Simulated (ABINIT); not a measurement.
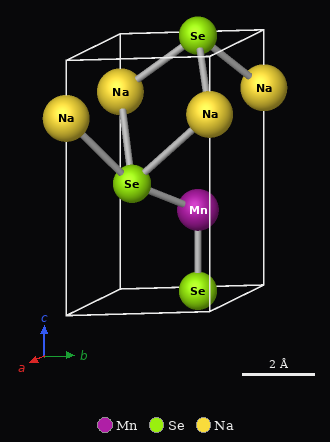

Figure 1. The structure (ball-and-stick view of the cell of the calculation, seen slightly off an axis). An atom can appear more than once, as a periodic image. Near neighbours in the periodic cell (some may lie outside the picture): Mn has 4 Se at 2.30 to 2.54 Å; Se has 3 Mn at 2.54 Å and 3 Na at 3.16 Å; Se has 1 Mn at 2.30 Å and 3 Na at 2.92 Å; Na has 6 Se at 2.92 to 3.16 Å.

NaMnSe$_{2}$: hubbard response calculation (part 1 of 3)

System: NaMnSe$_{2}$ (4 atoms in the cell).
Method: Kohn-Sham DFT of a periodic cell, LDA, DFT+U, JTH PAW LDA v2.0, spin-polarised (ABINIT 10.8.3).

The structure derives from a Materials Project entry.

### Input
```
# Datasets
ndtset 2

# Pseudopotentials
pp_dirpath "./"
pseudos "Mn.LDA_PW-JTH.xml, Se.LDA_PW-JTH.xml, Na.LDA_PW-JTH.xml"

# Structure
structure "poscar:POSCAR"
natom 4

# Plane-wave basis
ecut 816.341587 eV
pawecutdg 30.0

# k points
kptopt 2
ngkpt 1 1 1
nshiftk 1
shiftk 0.0 0.0 0.0

# Exchange and correlation
ixc 7

# Bands and occupations
nband 23
occopt 3
tsmear 0.05 eV

# Spin
nsppol 2
spinat
     0.0000000000     0.0000000000     4.0000000000
     0.0000000000     0.0000000000     0.0000000000
     0.0000000000     0.0000000000     0.0000000000
     0.0000000000     0.0000000000     0.0000000000
nsym 1

# DFT+U
usepawu 1
lpawu 2 -1 -1
upawu 0.0 0.0 0.0 eV
jpawu 0.0 0.0 0.0 eV
dmatpuopt 3

# SCF cycle
nstep 120
tolvrs 1.0e-9

# Output
prteig 0
prtebands 0
prtden 0
prtwf 0

# Linear response
irdwfk 1
macro_uj 1
pawujat 1
pawujv1 -0.1 eV
pawujv2 0.1 eV
```

### File POSCAR
```
NaMnSe2
1.0
    4.0257573960      0.0000000000      0.0000000000
   -2.0128786980      3.4864081744      0.0000000000
    0.0000000000      0.0000000000      7.2341370000
Mn Se Na
1 2 1
Direct
    0.3333333333      0.6666666667      0.3343830000  Mn
    0.6666666667      0.3333333333      0.4765180000  Se
    0.3333333333      0.6666666667      0.0171180000  Se
    0.0000000000      0.0000000000      0.7728810000  Na
```

### File gs.abi
```
# Pseudopotentials
pp_dirpath "./"
pseudos "Mn.LDA_PW-JTH.xml, Se.LDA_PW-JTH.xml, Na.LDA_PW-JTH.xml"

# Structure
structure "poscar:POSCAR"
natom 4

# Plane-wave basis
ecut 816.341587 eV
pawecutdg 30.0

# k points
kptopt 2
ngkpt 1 1 1
nshiftk 1
shiftk 0.0 0.0 0.0

# Exchange and correlation
ixc 7

# Bands and occupations
nband 23
occopt 3
tsmear 0.05 eV

# Spin
nsppol 2
spinat
     0.0000000000     0.0000000000     4.0000000000
     0.0000000000     0.0000000000     0.0000000000
     0.0000000000     0.0000000000     0.0000000000
     0.0000000000     0.0000000000     0.0000000000
nsym 1

# DFT+U
usepawu 1
lpawu 2 -1 -1
upawu 0.0 0.0 0.0 eV
jpawu 0.0 0.0 0.0 eV
dmatpuopt 3

# SCF cycle
nstep 120
tolvrs 1.0e-9

# Output
prteig 0
prtebands 0
prtden 0
```

Hardware: 1 thread of Intel Xeon (Sapphire Rapids), 32 GiB of memory available, shared host.

Launch command:
```bash
abinit gs.abi > log 2>&1
ln -s gso_WFK runi_DS1_WFK
ln -s gso_WFK runi_DS2_WFK
abinit run.abi > log 2>&1
lruj runo_DS1_LRUJ.nc runo_DS2_LRUJ.nc > lruj.log 2>&1
```

### Output
```
.Version 10.8.3 of ABINIT
 DATASET    1 : space group P1 (#  1); Bravais aP (primitive triclinic)
================================================================================
 Values of the parameters that define the memory need for DATASET  1.
     intxc =       0    ionmov =       0      iscf =      17    lmnmax =      18
     lnmax =       6     mgfft =      72  mpssoang =       3    mqgrid =    3371
     natom =       4  nloc_mem =       2    nspden =       2   nspinor =       1
    nsppol =       2      nsym =       1    n1xccc =       1    ntypat =       3
    occopt =       3   xclevel =       1
       mpw =        2681          nfft =      115200          nkpt =           1
 PAW method is used; the additional fine FFT grid is defined by:
   mgfftf=        72    nfftf =    115200
================================================================================
================================================================================

 DATASET    2 : space group P1 (#  1); Bravais aP (primitive triclinic)
================================================================================
 Values of the parameters that define the memory need for DATASET  2.
     intxc =       0    ionmov =       0      iscf =      17    lmnmax =      18
     lnmax =       6     mgfft =      72  mpssoang =       3    mqgrid =    3371
     natom =       4  nloc_mem =       2    nspden =       2   nspinor =       1
    nsppol =       2      nsym =       1    n1xccc =       1    ntypat =       3
    occopt =       3   xclevel =       1
       mpw =        2681          nfft =      115200          nkpt =           1
 PAW method is used; the additional fine FFT grid is defined by:
   mgfftf=        72    nfftf =    115200
================================================================================
================================================================================

--------------------------------------------------------------------------------
------------- Echo of variables that govern the present computation ------------
--------------------------------------------------------------------------------
 -outvars: echo values of preprocessed input variables --------
            acell      1.0000000000E+00  1.0000000000E+00  1.0000000000E+00 Bohr
              amu      5.49380500E+01  7.89600000E+01  2.29897680E+01
         atvshift1      -0.00367   -0.00367   -0.00367   -0.00367   -0.00367
                        -0.00367   -0.00367   -0.00367   -0.00367   -0.00367
                         0.00000    0.00000    0.00000    0.00000    0.00000
                         0.00000    0.00000    0.00000    0.00000    0.00000
                         0.00000    0.00000    0.00000    0.00000    0.00000
                         0.00000    0.00000    0.00000    0.00000    0.00000
                         0.00000    0.00000    0.00000    0.00000    0.00000
                         0.00000    0.00000    0.00000    0.00000    0.00000
         atvshift2       0.00367    0.00367    0.00367    0.00367    0.00367
                         0.00367    0.00367    0.00367    0.00367    0.00367
                         0.00000    0.00000    0.00000    0.00000    0.00000
                         0.00000    0.00000    0.00000    0.00000    0.00000
                         0.00000    0.00000    0.00000    0.00000    0.00000
                         0.00000    0.00000    0.00000    0.00000    0.00000
                         0.00000    0.00000    0.00000    0.00000    0.00000
                         0.00000    0.00000    0.00000    0.00000    0.00000
           diemix      4.50000000E-01
        dmatpuopt           3
             ecut      3.00000000E+01 Hartree
           irdwfk           1
              ixc           7
           jdtset        1    2
           kptopt           2
         kptrlatt        1    0    0      0    1    0      0    0    1
          kptrlen      7.60757893E+00
            lpawu           2      -1      -1
         macro_uj        1
            natom           4
            nband          23
        natvshift        5
           ndtset           2
            ngfft          40      40      72
          ngfftdg          40      40      72
             nkpt           1
           nspden           2
           nsppol           2
            nstep         120
             nsym           1
           ntypat           3
           occopt           3
        pawecutdg      3.00000000E+01 Hartree
           pawujv1    -3.6749322176E-03 Hartree
           pawujv2     3.6749322176E-03 Hartree
           prtden           0
        prtebands           0
           prteig           0
            prtwf           0
            rprim      7.6075789278E+00  0.0000000000E+00  0.0000000000E+00
                      -3.8037894639E+00  6.5883566127E+00  0.0000000000E+00
                       0.0000000000E+00  0.0000000000E+00  1.3670537687E+01
          spgroup           1
           spinat      0.0000000000E+00  0.0000000000E+00  4.0000000000E+00
                       0.0000000000E+00  0.0000000000E+00  0.0000000000E+00
                       0.0000000000E+00  0.0000000000E+00  0.0000000000E+00
                       0.0000000000E+00  0.0000000000E+00  0.0000000000E+00
           tolvrs      1.00000000E-09
           tsmear      1.83746611E-03 Hartree
            typat      1  2  2  3
          usepawu           1
           useylm           1
           xangst     -2.0128786974E-10  2.3242721164E+00  2.4189724325E+00
                       2.0128786982E+00  1.1621360580E+00  3.4471964950E+00
                      -2.0128786974E-10  2.3242721164E+00  1.2383395717E-01
                       0.0000000000E+00  0.0000000000E+00  5.5911270387E+00
            xcart     -3.8037894628E-10  4.3922377420E+00  4.5711954035E+00
                       3.8037894643E+00  2.1961188707E+00  6.5142572777E+00
                      -3.8037894628E-10  4.3922377420E+00  2.3401226413E-01
                       0.0000000000E+00  0.0000000000E+00  1.0565698838E+01
             xred      3.3333333330E-01  6.6666666670E-01  3.3438300000E-01
                       6.6666666670E-01  3.3333333330E-01  4.7651800000E-01
                       3.3333333330E-01  6.6666666670E-01  1.7118000000E-02
                       0.0000000000E+00  0.0000000000E+00  7.7288100000E-01
            znucl       25.00000   34.00000   11.00000

================================================================================

 chkinp: Checking input parameters for consistency, jdtset=   1.

 chkinp: Checking input parameters for consistency, jdtset=   2.

================================================================================
== DATASET  1 ==================================================================

--- !DatasetInfo
iteration_state: {dtset: 1, }
dimensions: {natom: 4, nkpt: 1, mband: 23, nsppol: 2, nspinor: 1, nspden: 2, mpw: 2681, }
cutoff_energies: {ecut:  30.0, pawecutdg:  30.0, }
electrons: {nelect:   3.60000000E+01, charge:   0.00000000E+00, occopt:   3.00000000E+00, tsmear:   1.83746611E-03, }
meta: {optdriver: 0, ionmov: 0, optcell: 0, iscf: 17, paral_kgb: 0, }
...

 Exchange-correlation functional for the present dataset will be:
  LDA: Perdew-Wang 92 LSD fit to Ceperley-Alder data - ixc=7
  J.P.Perdew and Y.Wang, PRB 45, 13244 (1992)

 Real(R)+Recip(G) space primitive vectors, cartesian coordinates (Bohr,Bohr^-1):
 R(1)=  7.6075789  0.0000000  0.0000000  G(1)=  0.1314479  0.0758915  0.0000000
 R(2)= -3.8037895  6.5883566  0.0000000  G(2)=  0.0000000  0.1517829  0.0000000
 R(3)=  0.0000000  0.0000000 13.6705377  G(3)=  0.0000000  0.0000000  0.0731500
 Unit cell volume ucvol=  6.8518707E+02 bohr^3
 Angles (23,13,12)=  9.00000000E+01  9.00000000E+01  1.20000000E+02 degrees

 Coarse grid specifications (used for wave-functions):

 getcut: wavevector=  0.0000  0.0000  0.0000  ngfft=  40  40  72
         ecut(hartree)=     30.000   => boxcut(ratio)=   2.13249

 Fine grid specifications (used for densities):

 getcut: wavevector=  0.0000  0.0000  0.0000  ngfft=  40  40  72
         ecut(hartree)=     30.000   => boxcut(ratio)=   2.13249

--- Pseudopotential description ------------------------------------------------
- pspini: atom type   1  psp file is ./Mn.LDA_PW-JTH.xml
 Pseudopotential format is: paw10
 basis_size (lnmax)=  6 (lmn_size= 18), orbitals=   0   0   1   1   2   2
 Spheres core radius: rc_sph= 2.11191681
 Shapefunction is SIN type: shapef(r)=[sin(pi*r/rshp)/(pi*r/rshp)]**2
 Radius for shape functions =  1.80270168
 Compensation charge density is not taken into account in XC energy/potential

- pspini: atom type   2  psp file is ./Se.LDA_PW-JTH.xml
 Pseudopotential format is: paw10
 basis_size (lnmax)=  4 (lmn_size=  8), orbitals=   0   0   1   1
 Spheres core radius: rc_sph= 2.21132333
 Shapefunction is BESSEL type: shapef(r,l)=aa(1,l)*jl(q(1,l)*r)+aa(2,l)*jl(q(2,l)*r)
 Radius for shape functions =  2.00656599
 Compensation charge density is not taken into account in XC energy/potential

- pspini: atom type   3  psp file is ./Na.LDA_PW-JTH.xml
 Pseudopotential format is: paw10
 basis_size (lnmax)=  4 (lmn_size=  8), orbitals=   0   0   1   1
 Spheres core radius: rc_sph= 1.60198715
 Shapefunction is SIN type: shapef(r)=[sin(pi*r/rshp)/(pi*r/rshp)]**2
 Radius for shape functions =  1.40530451
 Compensation charge density is not taken into account in XC energy/potential

   3.89538776E+03                                ecore*ucvol(ha*bohr**3)
--------------------------------------------------------------------------------

-inwffil : will read wavefunctions from disk file runi_DS1_WFK

 ******************************************
 DFT+U Method used: FLL
 ******************************************

================================================================================

--- !BeginCycle
iteration_state: {dtset: 1, }
solver: {iscf: 17, nstep: 120, nline: 4, wfoptalg: 10, }
tolerances: {tolvrs: 1.00E-09, }
...
```

Time and hardware: the ABINIT run behind this (4 atoms in its input) took 37 s (wall time) on one thread of Intel Xeon Platinum 8488C (Sapphire Rapids). The machine was shared, so the time is rough.
